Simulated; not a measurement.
# A series of single points on BaGa2H2

System: BaGa2H2 (5 atoms in the cell).
Method: DFT PBEsol, scalar-relativistic, plane waves, PAW, no spin polarisation.

The 5 runs differ only in the geometry, by a strain of the cell at fixed fractional positions. Against run 3, the strain is εxx = η and εyy = η. The structure derives from an entry of the Crystallography Open Database.

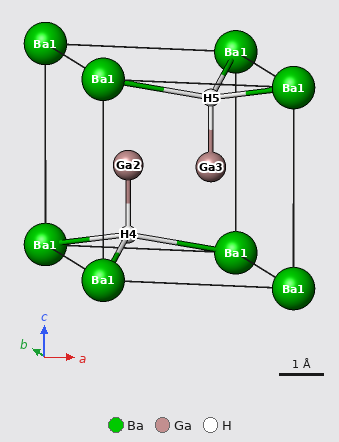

Figure 1. The structure of run 3 (ball-and-stick view of the cell of the calculation, seen slightly off an axis; atoms are numbered from 1 in the order of the input). An atom can appear more than once, as a periodic image.

**Input of run 3**
```yaml
crystal:
  lattice:
    - [4.5285988553, 0.0, 0.0]
    - [-2.2642994276, 3.9218816522, 0.0]
    - [0.0, 0.0, 4.752127]
  atoms:
    - { symbol: Ba, position: [0.0, 0.0, 0.0] }
    - { symbol: Ga, position: [0.3333333333, 0.6666666667, 0.468] }
    - { symbol: Ga, position: [0.6666666667, 0.3333333333, 0.532] }
    - { symbol: H, position: [0.3333333333, 0.6666666667, 0.1232] }
    - { symbol: H, position: [0.6666666667, 0.3333333333, 0.8768] }
basis:
  ecutwfc: 420
kpoints:
  mp_grid: { grid: [12, 12, 10] }
hamiltonian:
  xc: pbesol
scf:
  occupations: { method: gaussian, width: 0.15 }
output:
  forces: true
  stress: true
  eigenvalues: true
```

Command:
```bash
dft run input.yaml --threads 1 --pin off --max-ram 2560MiB --backend cpu --events-out ev --progress --plain --runs-dir out
```

Run 4 differs from it as follows:
```diff
-    - [4.5285988553, 0.0, 0.0]
-    - [-2.2642994276, 3.9218816522, 0.0]
+    - [4.5965278381, 0.0, 0.0]
+    - [-2.298263919, 3.980709877, 0.0]
```

**Results, with one run withheld**

```csv
run,strain parameter η (%),"free energy per atom, from the lowest run given (meV)",pressure (GPa)
1,−3.0000,6.14,3.41
2,−1.5000,0.00,1.43
3,0.0000,1.40,−0.25
4,1.5000,?,?
5,3.0000,22.85,−2.80
```

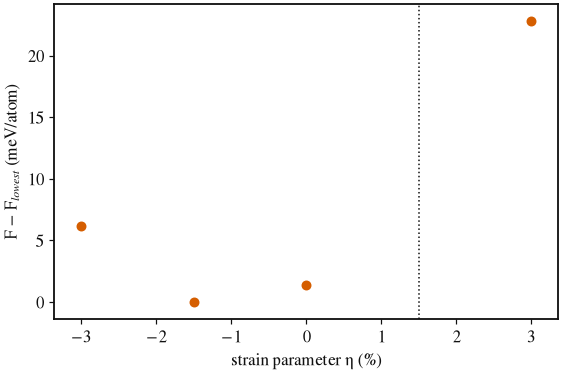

Figure 2. Free energy per atom of the runs given; the dotted line marks run 4.

What should run 4 give?

A quadratic polynomial in the coordinate, fitted to the 4 runs given, misses them by at most 0.29 meV per atom. With x = η + 0.3750, it reads F = 0.33749 + 1.7028 x + 1.4751 x² (meV per atom). At run 4 it gives 8.72 meV per atom, and the run itself gives 9.32. The fit has its minimum at η = −0.9522 %. The fit misses that run by 0.60 meV per atom.

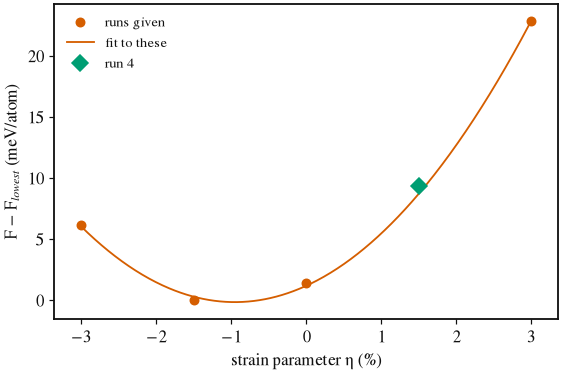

Figure 3. The fit and the withheld run.

**Output, shortened to warnings, some set-up lines, iterations and results (run 4)**
```
Basis set: ecut = 420 eV, 1689 PW (Γ), exchange–correlation on 64×64×64 points (8 copies of the dense FFT grid, shifted against one another)
Symmetry: 12 space group operations
k-points: 162 of 1440
Initial density: superposition of atomic densities (neutral atoms: chi_scale 0, normalization atom), corrected by the library's trained network
[...]
SCF iter   1: F=—  HF=-13382.714965 eV  |F-HF|=—  |Δ(HF+E_count)|=         —  Δρ=5.15e-3  dr2=1.80e-2  ethr=1.77e-3  ⟨swp⟩=7.8  Hψ=20087  notcnv=0
SCF iter   2: F=—  HF=-13382.709572 eV  |F-HF|=—  |Δ(HF+E_count)|=   5.39e-3  Δρ=2.81e-3  dr2=6.99e-3  ethr=4.74e-5  ⟨swp⟩=1.9  Hψ=6155  notcnv=0
SCF iter   3: F=—  HF=-13382.707583 eV  |F-HF|=—  |Δ(HF+E_count)|=   1.99e-3  Δρ=5.52e-4  dr2=3.59e-4  ethr=1.84e-5  ⟨swp⟩=2.0  Hψ=4431  notcnv=0  defer=3
SCF iter   4: F=—  HF=-13382.707520 eV  |F-HF|=—  |Δ(HF+E_count)|=   6.33e-5  Δρ=3.70e-4  dr2=1.45e-4  ethr=9.45e-7  ⟨swp⟩=2.0  Hψ=5643  notcnv=0  defer=3
SCF iter   5: F=—  HF=-13382.707500 eV  |F-HF|=—  |Δ(HF+E_count)|=   1.94e-5  Δρ=1.45e-4  dr2=4.60e-5  ethr=3.82e-7  ⟨swp⟩=2.0  Hψ=6260  notcnv=0  defer=3
SCF iter   6: F=—  HF=-13382.707493 eV  |F-HF|=—  |Δ(HF+E_count)|=   7.56e-6  Δρ=4.80e-5  dr2=5.23e-6  ethr=1.21e-7  ⟨swp⟩=3.0  Hψ=6749  notcnv=0  defer=3
SCF iter   7: F=—  HF=-13382.707492 eV  |F-HF|=—  |Δ(HF+E_count)|=   1.31e-6  Δρ=1.21e-5  dr2=3.06e-7  ethr=1.38e-8  ⟨swp⟩=2.0  Hψ=4612  notcnv=0  defer=3
SCF iter   8: F=-13382.707491 eV  HF=-13382.707491 eV  |F-HF|=2.61e-9  |Δ(HF+E_count)|=   7.50e-8  Δρ=3.36e-6  dr2=1.34e-8  ethr=2.63e-10  ⟨swp⟩=7.8  Hψ=19625  notcnv=0
SCF 1 converged in 8 iterations: F = -13382.707491 eV  dr2 = 1.34e-8
SCF converged after 8 iterations
Free energy (F): -13382.707491 eV
Harris-Foulkes:  -13382.707491 eV  (|F-HF|=2.61e-9)
Internal energy: -13382.705205 eV  (E = F + TS)
E sigma→0 (E₀):  -13382.706348 eV
Entropy (-TS):   -0.002287 eV (-0.457 meV/atom)
Fermi energy:    8.418330 eV
--- Per-component energies (eV) ---
  E_band       = -146.506701
  E_kinetic    = 427.234111
  E_local      = -4586.110623  (includes V_loc(G=0)·N_el)
  E_nonlocal   = 909.000684
  E_hartree    = 2116.882014
  E_xc         = -322.812681
  E_vxc        = -276.411340  (∫ρ·V_xc dr)
  E_paw        = -9036.404278  (= ΣΔE_a)
  E_vpaw       = -853.976018  (= ΣTr[D̂ρ^β])
  E_aug_tail   = -0.002430  (compensation charges beyond the density's cutoff)
  E_ewald      = -2892.369391
  E_core_change = 1.877389  (= ΣΔE_core)
  E_smearing   = -0.002287  (= −TS)
  E_closure    = -0.000000  (closes the sum)
  Σ components = -13382.707491   (vs F -13382.707491, Δ=0.00e0)
--- Forces (eV/Å), atoms counted from 1 ---
  atom   1  Ba     0.00000000     0.00000000     0.00000000
  atom   2  Ga    -0.00000000    -0.00000000     0.37153385
  atom   3  Ga     0.00000000     0.00000000    -0.37153385
  atom   4  H     -0.00000000     0.00000000    -0.43372883
  atom   5  H      0.00000000    -0.00000000     0.43372883
  max |Σ_I F_I| component: 3.68e-17 eV/Å
--- Stress (GPa, compression-positive) ---
       -3.382342       0.000000      -0.000000
        0.000000      -3.382342       0.000000
       -0.000000       0.000000       1.860051
  P = ⅓ Tr σ = -1.6349 GPa (-16.349 kbar)
```

Timing: 4 timed runs behind this (PBEsol single point; inputs of 5 atoms) needed 22 to 23 s of wall time each, on one thread of Arm Neoverse V1. The hosts were shared, and the program was a development build.
